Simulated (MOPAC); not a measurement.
# H2SO4 (sulfuric acid) at PM6-ORG

Wanted: a structure relaxation of H2SO4 (sulfuric acid). 

The results are computed with MOPAC 23.2.5.

12 further runs of the same task are left out: 12 set aside as unsound or not needed.

**Experimental background.**

From NIST-JANAF tables, for the gas at 298.15 K: heat of formation -175.7 kcal/mol.

The results are compared with them further down.

**1. The structure to begin with**

H2SO4: 7 atoms, total charge 0, spin state singlet. As SMILES, `O=S(=O)(O)O`. All atoms were displaced at random from a relaxed shape. The run starts from this shape.

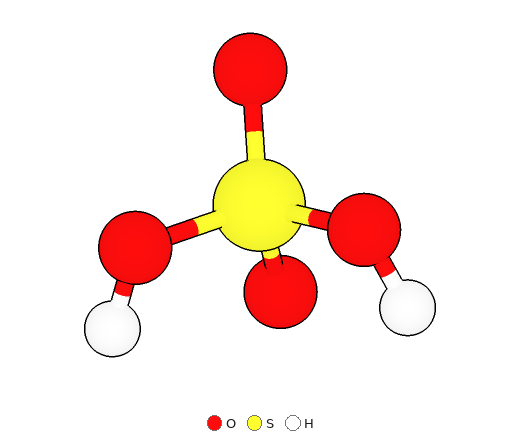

Viewed from a chosen angle; oxygen red, sulfur yellow, hydrogen white.

**2. A structure relaxation at PM6-ORG**

File input.mop:

```
PM6-ORG CYCLES=300 EF GNORM=0.05 DISP PRECISE GRADIENTS THREADS=1 AUX(PRECISION=6)
PM6-ORG optimise

O      0.386170 1    -1.606054 1     0.848166 1
S     -0.011750 1    -0.443750 1     0.094409 1
O     -0.930345 1    -0.512474 1    -0.997298 1
O     -0.551468 1     0.633547 1     1.116683 1
O      1.299692 1     0.242284 1    -0.427280 1
H     -1.284270 1     1.096013 1     0.677690 1
H      1.114674 1     0.583978 1    -1.292871 1
```

Started as:

```bash
$ mopac input.mop
```

input.out:

```text
MOPAC v23.2.5
PM6-ORG CALCULATION RESULTS
[...]
 *  GNORM      - EXIT WHEN GRADIENT NORM DROPS BELOW 0.050
[...]
           Empirical Formula: H2 O4 S  =     7 atoms
      MOLECULAR POINT GROUP   :   C1
[...]
 CYCLE:     1 TIME:   0.008 TIME LEFT:  2.00D  GRAD.:   153.020 HEAT: -159.8349
[...]
 CYCLE:    26 TIME:   0.000 TIME LEFT:  2.00D  GRAD.:     0.016 HEAT: -171.5319
[...]
     SCF FIELD WAS ACHIEVED
[...]
                              SUM =       -171.53191 KCAL/MOL = FINAL HEAT OF FORMATION
          TOTAL ENERGY            =      -1392.33173 EV
          ELECTRONIC ENERGY       =      -3986.50112 EV
          CORE-CORE REPULSION     =       2594.16939 EV
          COSMO AREA              =        100.25 SQUARE ANGSTROMS
          COSMO VOLUME            =         83.20 CUBIC ANGSTROMS
          GRADIENT NORM           =          0.01625          =       0.00614 PER ATOM
          IONIZATION POTENTIAL    =         12.445265 EV
          HOMO LUMO ENERGIES (EV) =        -12.445 -0.698
          NO. OF FILLED LEVELS    =         16
          MOLECULAR WEIGHT        =         98.0734         POINT GROUP:  Cs
[...]
                             CARTESIAN COORDINATES
   1    O        0.372119308    -1.646884723     0.851624863
   2    S       -0.015500086    -0.487241978     0.101100852
   3    O       -0.947078047    -0.529879011    -1.011459118
   4    O       -0.608462590     0.697363294     1.168994477
   5    O        1.378942362     0.293756561    -0.484421696
   6    H       -1.361556129     1.130307041     0.790723302
   7    H        1.247087600     0.567663204    -1.381761054
           Empirical Formula: H2 O4 S  =     7 atoms
      MOLECULAR POINT GROUP   :   Cs
[...]
              NET ATOMIC CHARGES AND DIPOLE CONTRIBUTIONS
  ATOM NO.   TYPE          CHARGE      No. of ELECS.   s-Pop       p-Pop       d-Pop
    1          O          -0.832150        6.8321     1.94653     4.88562
    2          S           2.601730        3.3983     1.17143     1.69901     0.52782
    3          O          -0.941608        6.9416     1.94977     4.99184
    4          O          -0.768920        6.7689     1.91652     4.85240
    5          O          -0.770503        6.7705     1.91654     4.85396
    6          H           0.355584        0.6444     0.64442
    7          H           0.355867        0.6441     0.64413
 DIPOLE           X         Y         Z       TOTAL
 POINT-CHG.    -0.448     2.128    -1.102     2.438
 HYBRID        -0.156     0.442    -0.306     0.560
 SUM           -0.604     2.570    -1.408     2.992
[...]
 * JOB ENDED NORMALLY *
[...]
```

Run time: 0.1 s. Hardware: 1 thread of Arm Neoverse V1, shared host.

The path in brief:

```csv
step,energy from the first frame kept (eV),largest force (eV/Å)
0,0.0000,4.6009
2,-0.4051,1.8395
4,-0.4804,0.7929
6,-0.4943,0.4340
8,-0.5012,0.2029
10,-0.5042,0.0837
12,-0.5056,0.0407
14,-0.5058,0.0197
16,-0.5061,0.0330
18,-0.5066,0.0343
20,-0.5071,0.0546
22,-0.5072,0.0187
24,-0.5072,0.0013
25,-0.5072,0.0004
```

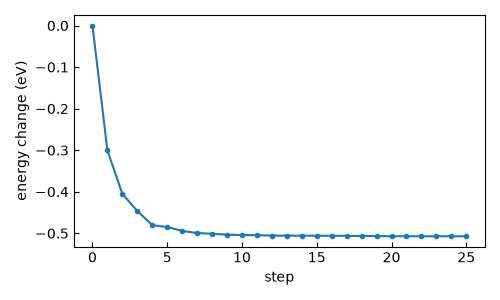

Energy along the run.

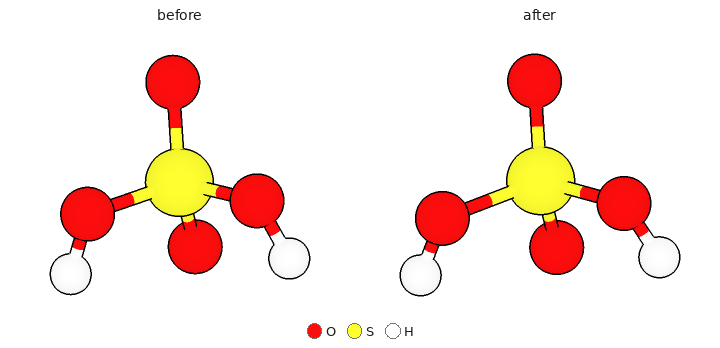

Before and after, at one scale.

After the run. Bond lengths: O1–S2 1.435 Å, S2–O3 1.452 Å, S2–O4 1.702 Å, S2–O5 1.702 Å, O4–H6 0.947 Å, O5–H7 0.947 Å. Angles: O1–S2–O3 123.4°, O1–S2–O4 109.2°, O1–S2–O5 109.2°, O3–S2–O4 106.1°, O3–S2–O5 106.0°, O4–S2–O5 100.5°, S2–O4–H6 110.2°, S2–O5–H7 110.1°.

**3. Summary of results**

Level: PM6-ORG.

```
               quantity            value
total energy at the end     -51.16725 Eh
          dipole moment           2.99 D
            HOMO energy        -12.45 eV
            LUMO energy         -0.70 eV
          HOMO–LUMO gap         11.75 eV
      dispersion energy    -30.48 kJ/mol
      heat of formation  -171.5 kcal/mol
```

At the final geometry: Bond lengths: O1–S2 1.435 Å, S2–O3 1.452 Å, S2–O4 1.702 Å, S2–O5 1.702 Å, O4–H6 0.947 Å, O5–H7 0.947 Å. Angles: O1–S2–O3 123.4°, O1–S2–O4 109.2°, O1–S2–O5 109.2°, O3–S2–O4 106.1°, O3–S2–O5 106.0°, O4–S2–O5 100.5°, S2–O4–H6 110.2°, S2–O5–H7 110.1°. The optimisation took 25 steps and changed the energy by -0.507 eV. The measured heat of formation at 298 K is -175.7 kcal/mol (NIST-JANAF tables); the method is off by +4.2 kcal/mol.
